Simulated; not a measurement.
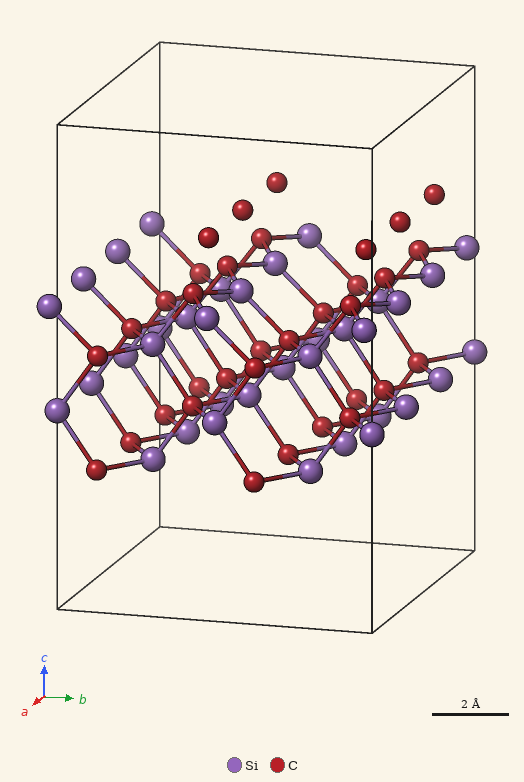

Fig. 1: The structure as given in the input (ball-and-stick view of the 3 × 2 repeat of the cell, with the vacuum cut short, seen slightly off an axis). An atom can appear more than once, as a periodic image.

Si4C5: single-point calculation (part 1 of 3)

Si4C5 (slab, 9 atoms in the cell), computed with DFT PBE, scalar-relativistic, plane waves, PAW, PAW set soft_1, spin-polarised.

The structure derives from an entry of the Crystallography Open Database. Figures and captions count atoms from 1; the log counts them from 0 in places.

Input
```yaml
crystal:
  lattice:
    - [3.0967389913, 0.0, 0.0]
    - [0.0, 4.3794502806, 0.0]
    - [0.0, 0.0, 21.633207668]
  atoms:
    - { symbol: Si, position: [0.5, 0.5, 0.18490092] }
    - { symbol: C, position: [0.0, 0.25, 0.18490092] }
    - { symbol: Si, position: [0.0, 0.0, 0.2564746561] }
    - { symbol: C, position: [0.5, 0.75, 0.2564746561] }
    - { symbol: Si, position: [0.5, 0.4971399428, 0.3308417698] }
    - { symbol: C, position: [0.0, 0.2559422956, 0.3296079144] }
    - { symbol: Si, position: [0.0, 0.9498901322, 0.3879886411] }
    - { symbol: C, position: [0.5, 0.754737722, 0.3990720101] }
    - { symbol: C, position: [0.625, 0.879737722, 0.4762681441], spin: 2.0 }
basis:
  ecutwfc: 420
kpoints:
  mp_grid: { grid: [9, 6, 1] }
hamiltonian:
  xc: pbe
  pseudopotentials: { kind: paw, paw: { folder: soft_1 } }
scf:
  occupations: { method: gaussian, width: 0.05 }
output:
  forces: true
  eigenvalues: true
  populations: true
  write_density: true
  write_potential: true
  elf: true
  volumetric_format: npy
magnetization:
  spin_polarized: true
efield:
  axis: 3
  dipole_correction: true
  ramp_width: 0.04
```

Launch command:
```bash
dft run input.yaml --threads 1 --pin off --max-ram 3072MiB --backend cpu --events-out ev --progress --plain --runs-dir out
```

Log
```
Engine: dft, aarch64-unknown-linux-gnu
Pseudopotentials: kind: paw
Pseudopotential: Si, paw, valence charge 4, recommended cutoff 420 eV (normal), [file]
Pseudopotential: C, paw, valence charge 4, recommended cutoff 420 eV (normal), [file]
Functional definition: PBE
  parameter kappa = 0.804
  parameter beta = 0.06672455060314922
  exchange = pbe_x(kappa = kappa, mu = beta*pi^2/3)
  correlation = pbe_c(beta = beta)
Crystal: 9 atoms, lattice volume = 293.390 Å³
Basis set: ecut = 420 eV, 5697 PW (Γ), exchange–correlation on 48×60×300 points (8 copies of the dense FFT grid, shifted against one another)
Bands: 28, of which v1, the nominal top of the filled ones, is band 18 counted from 1 (17 counted from 0)
Symmetry: 1 space group operations
k-points: 28 of 54 (time reversal used)
Non-local potential: Si, projectors of the file, l = 0: 2, l = 1: 2, l = 2: 1
Non-local potential: C, projectors of the file, l = 0: 2, l = 1: 2, l = 2: 1
PAW form: soft (Blöchl's): semilocal exchange-correlation on the pseudo side does not see the compensation charge
PAW one-centre angular grid: Si, 110 points (default); XC on 64 Gauss nodes
PAW one-centre angular grid: C, 110 points (default); XC on 64 Gauss nodes
Initial density: superposition of atomic densities (neutral atoms: chi_scale 0, normalization atom)
Starting moments: Σ|m| = 2 μB on 1 of 9 sites
Initial wavefunctions: pseudopotential atomic-orbital guess
Functional: x = pbe(κ = 0.804, μ = 0.2195149727645171), c = pbe(β = 0.06672455060314922)
```

Cost: the PBE single point behind this (9 atoms in its input) took 2.9 min of wall time on one thread of Arm Neoverse V1, with a peak memory of 0.64 GiB. The host was shared, and the program was a development build.
